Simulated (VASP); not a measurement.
# ScAl3: accuracy against cost in the SCF threshold and PAW data sets

A convergence test on ScAl3: the SCF threshold and PAW data sets. The atoms are off their equilibrium sites, so that forces can be compared too. The series runs use PBE. The SCF threshold tried: EDIFF = 0.01; EDIFF = 0.001; EDIFF = 1E-04; EDIFF = 1E-05; EDIFF = 1E-06; EDIFF = 1E-08. The PAW data sets tried: minimal 64: Sc_sv Al; recommended 54: Sc_sv Al; gw 64: Sc_sv_GW Al_GW. The atoms of the start are displaced at random from the sites of a Pm-3m cell.

Calculated with VASP 6.6.1; PBE; plane waves and PAW (Sc_sv, Al), in the first sound run; inputs show where later runs differ.

## Step 1: Starting point

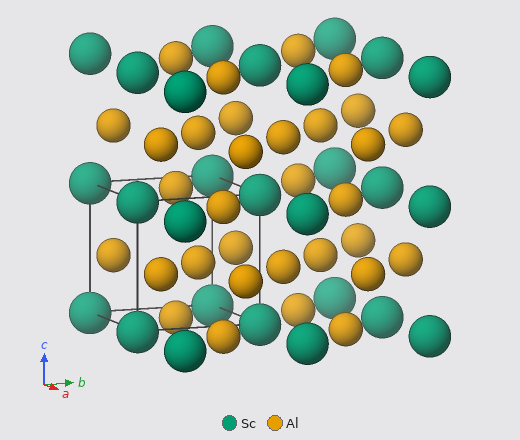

The cell as given, slightly off an axis (scandium teal, aluminium orange). 2×2×2 cells are drawn. Some periodic images of atoms are drawn too.

Coordinates:

```cif
data_structure
_symmetry_space_group_name_H-M 'P 1'
_symmetry_Int_Tables_number 1
_cell_length_a 4.0878
_cell_length_b 4.0878
_cell_length_c 4.0878
_cell_angle_alpha 90.000
_cell_angle_beta 90.000
_cell_angle_gamma 90.000
_cell_volume 68.31
loop_
_atom_site_label
_atom_site_type_symbol
_atom_site_fract_x
_atom_site_fract_y
_atom_site_fract_z
_atom_site_occupancy
Sc1 Sc 0.00430 0.99952 0.99338 1
Al2 Al 0.49763 0.99880 0.51184 1
Al3 Al 0.98723 0.50111 0.49913 1
Al4 Al 0.50018 0.50798 0.00181 1
```

## Step 2: SCF threshold: EDIFF = 0.01

EDIFF stops the electronic loop; forces need it tighter than energies do. PBE, the usual starting point, adds the gradient of the density.

File INCAR:

```
SYSTEM = ScAl3
PREC = Accurate
ENCUT = 400
EDIFF = 0.01
NELM = 100
ISMEAR = -1
SIGMA = 0.05
LREAL = .FALSE.
ALGO = Normal
GGA = PE
NBANDS = 16
LASPH = .TRUE.
LORBIT = 11
LWAVE = .FALSE.
LCHARG = .FALSE.
KPAR = 4
ISIF = 2
```

File POSCAR:

```
ScAl3
1.0
    4.0878065700      0.0000000000      0.0000000000
    0.0000000000      4.0878065700      0.0000000000
    0.0000000000      0.0000000000      4.0878065700
Sc Al
1 3
Direct
    0.0042950000     -0.0004760000     -0.0066160000
    0.4976340000     -0.0011980000      0.5118430000
   -0.0127730000      0.5011080000      0.4991260000
    0.5001760000      0.5079810000      0.0018120000
```

File KPOINTS:

```
Automatic mesh
0
Gamma
5 5 5
0 0 0
```

The projector-augmented-wave data sets are Sc_sv and Al (PBE family, release 64).

Started as:

```
> mpirun -np 4 vasp_std
```

Output:

```text
[banner, memory and clock lines left out]
running    4 mpi-ranks, on    1 nodes
 distrk:  each k-point on    1 cores,    4 groups
 distr:  one band on    1 cores,    1 groups

 POSCAR found type information on POSCAR ScAl
 POSCAR found :  2 types and       4 ions
 LDA part: xc-table for (Slater+PW92), standard interpolation
 POSCAR, INCAR and KPOINTS ok, starting setup
 FFT: planning ... GRIDC
 FFT: planning ... GRID_SOFT
 FFT: planning ... GRID
 WAVECAR not read
 entering main loop
       N       E                     dE             d eps       ncg     rms          rms(c)
DAV:   1     0.918854834074E+02    0.91885E+02   -0.73267E+03  2024   0.928E+02
DAV:   2    -0.155407808413E+02   -0.10743E+03   -0.10514E+03  2040   0.286E+02
DAV:   3    -0.202030707879E+02   -0.46623E+01   -0.44571E+01  3096   0.527E+01
DAV:   4    -0.202906027336E+02   -0.87532E-01   -0.87478E-01  2600   0.825E+00
DAV:   5    -0.202931667069E+02   -0.25640E-02   -0.25638E-02  2656   0.131E+00    0.888E+00
DAV:   6    -0.193455519452E+02    0.94761E+00   -0.45365E+00  3368   0.222E+01    0.312E+00
DAV:   7    -0.193037262562E+02    0.41826E-01   -0.10277E-01  2680   0.258E+00    0.182E+00
DAV:   8    -0.192815666500E+02    0.22160E-01   -0.33116E-02  2768   0.146E+00    0.222E-01
DAV:   9    -0.192813382752E+02    0.22837E-03   -0.22639E-03  1280   0.567E-01
   1 F= -.19281338E+02 E0= -.19274085E+02  d E =-.145074E-01
```

The job ended after 11 s (4 MPI ranks of Intel Xeon Platinum 8488C (Sapphire Rapids), shared host; peak memory 0.7 GiB).

The logs omit lines about the potential files and the build; timing stands in the text.

OUTCAR, selected parts (step 2):

```text
ion  position               nearest neighbor table
   1  0.004  1.000  0.993-   2 2.82   4 2.85   2 2.86   3 2.87   4 2.88   3 2.88   3 2.90   4 2.90
                             3 2.91   2 2.93   4 2.93   2 2.96
   2  0.498  0.999  0.512-   1 2.82   4 2.84   3 2.85   1 2.86   3 2.87   4 2.89   4 2.89   3 2.91
                             1 2.93   3 2.93   4 2.95   1 2.96
   3  0.987  0.501  0.499-   4 2.85   2 2.85   4 2.86   2 2.87   1 2.87   1 2.88   1 2.90   1 2.91
                             2 2.91   4 2.92   2 2.93   4 2.94
   4  0.500  0.508  0.002-   2 2.84   3 2.85   1 2.85   3 2.86   1 2.88   2 2.89   2 2.89   1 2.90
                             3 2.92   1 2.93   3 2.94   2 2.95

  LATTYP: Found a simple cubic cell.
 ALAT       =     4.0878065700

 Subroutine GETGRP returns: Found  1 space group operations
 (whereof  1 operations were pure point group operations)

The static configuration has the point symmetry C_1 .

 Found     63 irreducible k-points:

   k-points           NKPTS =     63   k-points in BZ     NKDIM =     63   number of bands    NBANDS=     16

   dimension x,y,z NGX =    28 NGY =   28 NGZ =   28
   dimension x,y,z NGXF=    56 NGYF=   56 NGZF=   56

   ENCUT  =  400.0 eV  29.40 Ry    5.42 a.u.   6.67  6.67  6.67*2*pi/ulx,y,z

   NELECT =      20.0000    total number of electrons

 k-points in reciprocal lattice and weights: Automatic mesh
   0.00000000  0.00000000  0.00000000       0.008
   0.20000000  0.00000000  0.00000000       0.016
   0.00000000  0.20000000  0.00000000       0.016
   0.00000000  0.00000000  0.20000000       0.016
   0.40000000  0.00000000  0.00000000       0.016
   0.00000000  0.40000000  0.00000000       0.016
   0.00000000  0.00000000  0.40000000       0.016
   0.20000000  0.20000000  0.00000000       0.016
   0.00000000  0.20000000  0.20000000       0.016
[...]
-0.40000000 -0.40000000  0.40000000       0.016
   0.40000000 -0.40000000  0.40000000       0.016

 average (electrostatic) potential at core
       1 -43.2188       2 -73.0917       3 -73.0938       4 -73.0907

 E-fermi :   7.3987

 k-point     1 :       0.0000    0.0000    0.0000
  band No.  band energies     occupation
    ...
      6       4.6292      2.00000
      7       4.6466      2.00000
      8       5.4627      2.00000
      9       5.4644      2.00000
     10       5.4726      2.00000
     11       8.5452      0.00000
     12       8.5586      0.00000
     13       8.5653      0.00000
     14       8.5707      0.00000
     15      12.0034      0.00000
    ...

 k-point     2 :       0.2000    0.0000    0.0000
  band No.  band energies     occupation
    ...
      6       2.7200      2.00000
      7       4.9296      2.00000
      8       5.4974      2.00000
      9       5.5012      2.00000
     10       6.6188      2.00000
     11       8.3918      0.00000
     12       8.3946      0.00000
     13       8.6823      0.00000
     14       9.7254      0.00000
     15      10.2006      0.00000
    ...

 k-point     3 :       0.0000    0.2000    0.0000
  band No.  band energies     occupation
    ...
      6       2.7188      2.00000
      7       4.9151      2.00000
      8       5.5036      2.00000
      9       5.5094      2.00000
     10       6.6243      2.00000
     11       8.3754      0.00000
     12       8.4054      0.00000
     13       8.6888      0.00000
     14       9.7164      0.00000
     15      10.2001      0.00000
    ...

  Total        0.4862318      0.3972626      0.4265866     -0.0236316     -0.0165676     -0.0366543
  in kB       11.4046750      9.3178831     10.0056846     -0.5542853     -0.3885960     -0.8597353
  external PRESSURE =      10.2427475 kB  Pullay stress =       0.0000000 kB

  energy-cutoff  :      400.00
  volume of cell :       68.31
      direct lattice vectors                 reciprocal lattice vectors
     4.087806570  0.000000000  0.000000000     0.244629970  0.000000000  0.000000000
     0.000000000  4.087806570  0.000000000     0.000000000  0.244629970  0.000000000
     0.000000000  0.000000000  4.087806570     0.000000000  0.000000000  0.244629970

 POSITION                                       TOTAL-FORCE (eV/Angst)
 -----------------------------------------------------------------------------------
      0.01756      4.08586      4.06076        -0.251922      0.184034      0.471991
      2.03423      4.08291      2.09232         0.042895      0.098687     -0.432449
      4.03559      2.04843      2.04033         0.238367     -0.046328     -0.080117
      2.04462      2.07653      0.00741        -0.029341     -0.236393      0.040575
 -----------------------------------------------------------------------------------
    total drift:                                0.001568     -0.005028     -0.011470

  FREE ENERGIE OF THE ION-ELECTRON SYSTEM (eV)
  ---------------------------------------------------
  free  energy   TOTEN  =       -19.2813382752 eV

  energy  without entropy=      -19.2668308325  energy(sigma->0) =      -19.27408455

 total charge
# of ion       s       p       d       tot
------------------------------------------
    1        2.185   6.141   1.292   9.618
    2        0.417   0.382   0.000   0.799
    3        0.417   0.381   0.000   0.798
    4        0.417   0.382   0.000   0.798
--------------------------------------------------
tot          3.435   7.286   1.292  12.014

[... 3 further parts left out ...]
```

The k-mesh is coarse for a metal.

Numbers from this step:

| Property | Result |
| --- | --- |
| electronic cycles | 9 |
| electrons | 20 |
| bands | 16 |
| irreducible k-points | 63 |
| symmetry operations | 1 |
| free energy (TOTEN) | -19.28 eV |
| energy at zero smearing | -19.27 eV |
| Fermi energy | 7.399 eV |
| pressure | 1.024 GPa |
| metallic | yes |

The series starts at -4.8185 eV an atom and 1.02 GPa, after 9 cycles in 11 s.

## Step 3: SCF threshold: EDIFF = 0.001

Changes to INCAR since step 2:

```diff
@@ -3,3 +3,3 @@
 ENCUT = 400
-EDIFF = 0.01
+EDIFF = 0.001
 NELM = 100
```

POSCAR is that of step 2.

KPOINTS is that of step 2.

Started as:

```
> mpirun -np 4 vasp_std
```

Output:

```text
[... set-up lines as in an earlier step ...]
 entering main loop
       N       E                     dE             d eps       ncg     rms          rms(c)
[... 4 cycles as in an earlier step ...]
DAV:   5    -0.202932639286E+02   -0.26612E-02   -0.26611E-02  3032   0.131E+00    0.888E+00
DAV:   6    -0.193455485144E+02    0.94772E+00   -0.45305E+00  3368   0.222E+01    0.312E+00
DAV:   7    -0.193037208957E+02    0.41828E-01   -0.10270E-01  2696   0.257E+00    0.182E+00
DAV:   8    -0.192816269786E+02    0.22094E-01   -0.33584E-02  3320   0.145E+00    0.245E-01
DAV:   9    -0.192814171108E+02    0.20987E-03   -0.28057E-03  2528   0.565E-01
   1 F= -.19281417E+02 E0= -.19274160E+02  d E =-.145135E-01
```

Elapsed: 11 s, on 4 MPI ranks; peak memory 0.72 GiB; 43 s of CPU time.

OUTCAR, selected parts (step 3):

```text
  Total        0.4230847      0.3387579      0.3696840     -0.0233738     -0.0169776     -0.0346254
  in kB        9.9235455      7.9456417      8.6710198     -0.5482380     -0.3982142     -0.8121467
  external PRESSURE =       8.8467357 kB  Pullay stress =       0.0000000 kB

 POSITION                                       TOTAL-FORCE (eV/Angst)
 -----------------------------------------------------------------------------------
      0.01756      4.08586      4.06076        -0.253846      0.188178      0.481491
      2.03423      4.08291      2.09232         0.043450      0.095356     -0.433659
      4.03559      2.04843      2.04033         0.239057     -0.046886     -0.081852
      2.04462      2.07653      0.00741        -0.028661     -0.236649      0.034020
 -----------------------------------------------------------------------------------
    total drift:                               -0.000750      0.003021      0.005371

  FREE ENERGIE OF THE ION-ELECTRON SYSTEM (eV)
  ---------------------------------------------------
  free  energy   TOTEN  =       -19.2814171108 eV

  energy  without entropy=      -19.2669036094  energy(sigma->0) =      -19.27416036

[... 2 parts as in an earlier step ...]

[... 1 further part left out ...]
[key lines of the parts left out:]
E-fermi :   7.3997
```

Against the run before the energy moves by -0.02 meV an atom and the pressure by -0.14 GPa, after 9 cycles in 11 s.

## Step 4: SCF threshold: EDIFF = 1E-04

Changes to INCAR since step 3:

```diff
@@ -3,3 +3,3 @@
 ENCUT = 400
-EDIFF = 0.001
+EDIFF = 1E-04
 NELM = 100
```

POSCAR is that of step 3.

KPOINTS is that of step 3.

Started as:

```
> mpirun -np 4 vasp_std
```

Output:

```text
[... set-up lines as in an earlier step ...]
 entering main loop
       N       E                     dE             d eps       ncg     rms          rms(c)
[... 4 cycles as in an earlier step ...]
DAV:   5    -0.202932647745E+02   -0.26620E-02   -0.26620E-02  3056   0.131E+00    0.888E+00
DAV:   6    -0.193455495823E+02    0.94772E+00   -0.45306E+00  3368   0.222E+01    0.312E+00
DAV:   7    -0.193037212953E+02    0.41828E-01   -0.10270E-01  2696   0.257E+00    0.182E+00
DAV:   8    -0.192816270171E+02    0.22094E-01   -0.33586E-02  3320   0.145E+00    0.245E-01
DAV:   9    -0.192814173370E+02    0.20968E-03   -0.28088E-03  2632   0.565E-01    0.118E-01
DAV:  10    -0.192813397476E+02    0.77589E-04   -0.24761E-04  2296   0.172E-01
   1 F= -.19281340E+02 E0= -.19274099E+02  d E =-.144812E-01
```

It took 13 s on 4 MPI ranks; peak memory 0.71 GiB.

Parts of OUTCAR (step 4):

```text
  Total        0.5409191      0.4587187      0.4896796     -0.0225430     -0.0178202     -0.0326365
  in kB       12.6873773     10.7593493     11.4855445     -0.5287517     -0.4179770     -0.7654966
  external PRESSURE =      11.6440903 kB  Pullay stress =       0.0000000 kB

 POSITION                                       TOTAL-FORCE (eV/Angst)
 -----------------------------------------------------------------------------------
      0.01756      4.08586      4.06076        -0.252242      0.186076      0.477465
      2.03423      4.08291      2.09232         0.042626      0.096146     -0.432146
      4.03559      2.04843      2.04033         0.239072     -0.046273     -0.080510
      2.04462      2.07653      0.00741        -0.029456     -0.235949      0.035190
 -----------------------------------------------------------------------------------
    total drift:                                0.001244      0.000413      0.000457

  FREE ENERGIE OF THE ION-ELECTRON SYSTEM (eV)
  ---------------------------------------------------
  free  energy   TOTEN  =       -19.2813397476 eV

  energy  without entropy=      -19.2668585195  energy(sigma->0) =      -19.27409913

[... 2 parts as in an earlier step ...]

[... 1 further part left out ...]
[key lines of the parts left out:]
E-fermi :   7.3955
```

Against the run before the energy moves by +0.02 meV an atom and the pressure by +0.28 GPa, after 10 cycles in 13 s.

## Step 5: SCF threshold: EDIFF = 1E-05

Changes to INCAR since step 4:

```diff
@@ -3,3 +3,3 @@
 ENCUT = 400
-EDIFF = 1E-04
+EDIFF = 1E-05
 NELM = 100
```

POSCAR is that of step 4.

KPOINTS is that of step 4.

Started as:

```
> mpirun -np 4 vasp_std
```

Output:

```text
[... set-up lines as in an earlier step ...]
 entering main loop
       N       E                     dE             d eps       ncg     rms          rms(c)
[... 9 cycles as in an earlier step ...]
DAV:  10    -0.192813441078E+02    0.73229E-04   -0.29124E-04  3312   0.172E-01    0.587E-02
DAV:  11    -0.192813464014E+02   -0.22936E-05   -0.30919E-05  2264   0.514E-02
   1 F= -.19281346E+02 E0= -.19274101E+02  d E =-.144913E-01
```

The job ended after 14 s (4 MPI ranks; peak memory 0.72 GiB; 55 s of CPU time).

OUTCAR, selected parts (step 5):

```text
  Total        0.5167324      0.4330286      0.4635525     -0.0229654     -0.0171897     -0.0336341
  in kB       12.1200740     10.1567823     10.8727284     -0.5386588     -0.4031872     -0.7888955
  external PRESSURE =      11.0498616 kB  Pullay stress =       0.0000000 kB

 POSITION                                       TOTAL-FORCE (eV/Angst)
 -----------------------------------------------------------------------------------
      0.01756      4.08586      4.06076        -0.253041      0.185831      0.477278
      2.03423      4.08291      2.09232         0.042997      0.096858     -0.432656
      4.03559      2.04843      2.04033         0.239125     -0.046525     -0.081089
      2.04462      2.07653      0.00741        -0.029081     -0.236163      0.036467
 -----------------------------------------------------------------------------------
    total drift:                                0.000326     -0.000949     -0.001714

  FREE ENERGIE OF THE ION-ELECTRON SYSTEM (eV)
  ---------------------------------------------------
  free  energy   TOTEN  =       -19.2813464014 eV

  energy  without entropy=      -19.2668551094  energy(sigma->0) =      -19.27410076

[... 2 parts as in an earlier step ...]

[... 1 further part left out ...]
[key lines of the parts left out:]
E-fermi :   7.3967
```

Against the run before the energy stays within 0.01 meV an atom; the pressure moves by -0.06 GPa, after 11 cycles in 14 s.

## Step 6: SCF threshold: EDIFF = 1E-06

Changes to INCAR since step 5:

```diff
@@ -3,3 +3,3 @@
 ENCUT = 400
-EDIFF = 1E-05
+EDIFF = 1E-06
 NELM = 100
```

POSCAR is that of step 5.

KPOINTS is that of step 5.

Started as:

```
> mpirun -np 4 vasp_std
```

Output:

```text
[... set-up lines as in an earlier step ...]
 entering main loop
       N       E                     dE             d eps       ncg     rms          rms(c)
[... 10 cycles as in an earlier step ...]
DAV:  11    -0.192813466907E+02   -0.25829E-05   -0.33809E-05  3248   0.514E-02    0.257E-02
DAV:  12    -0.192813399599E+02    0.67308E-05   -0.48991E-05  3408   0.766E-02    0.453E-03
DAV:  13    -0.192813399189E+02    0.40997E-07   -0.22419E-06  2192   0.164E-02
   1 F= -.19281340E+02 E0= -.19274099E+02  d E =-.144828E-01
```

The job ended after 17 s (4 MPI ranks; peak memory 0.71 GiB; 66 s of CPU time).

From OUTCAR (step 6):

```text
  Total        0.5652686      0.4817443      0.5122886     -0.0229855     -0.0171088     -0.0337218
  in kB       13.2585020     11.2994206     12.0158428     -0.5391295     -0.4012916     -0.7909534
  external PRESSURE =      12.1912551 kB  Pullay stress =       0.0000000 kB

 POSITION                                       TOTAL-FORCE (eV/Angst)
 -----------------------------------------------------------------------------------
      0.01756      4.08586      4.06076        -0.253062      0.186322      0.478094
      2.03423      4.08291      2.09232         0.042919      0.096801     -0.433001
      4.03559      2.04843      2.04033         0.239296     -0.046739     -0.081428
      2.04462      2.07653      0.00741        -0.029153     -0.236384      0.036335
 -----------------------------------------------------------------------------------
    total drift:                                0.000085     -0.000179     -0.000343

  FREE ENERGIE OF THE ION-ELECTRON SYSTEM (eV)
  ---------------------------------------------------
  free  energy   TOTEN  =       -19.2813399189 eV

  energy  without entropy=      -19.2668571640  energy(sigma->0) =      -19.27409854

[... 2 parts as in an earlier step ...]

[... 1 further part left out ...]
[key lines of the parts left out:]
E-fermi :   7.3954
```

Against the run before the energy stays within 0.01 meV an atom; the pressure moves by +0.11 GPa, after 13 cycles in 17 s.

[end of part 1 of 2]

[Lines on the potential files, build, host, timing and source positions are cut from VASP's logs without a mark.]

[Logs are printed without paths, hosts, clocks, repeated set-up lines and the standing remarks that a program may print on its own settings, such as how far it seeks lower states.]

[Hosts, paths, dates, database ids (printed as entryN), source tags and the programs' standing remarks are cut or masked in the printed files.]

[A measured line is paired with the nearest computed mode of its activity, which favours agreement.]

[In band tables of VASP the shares of atoms and orbitals are scaled to a sum of 1 inside the atoms' spheres.]
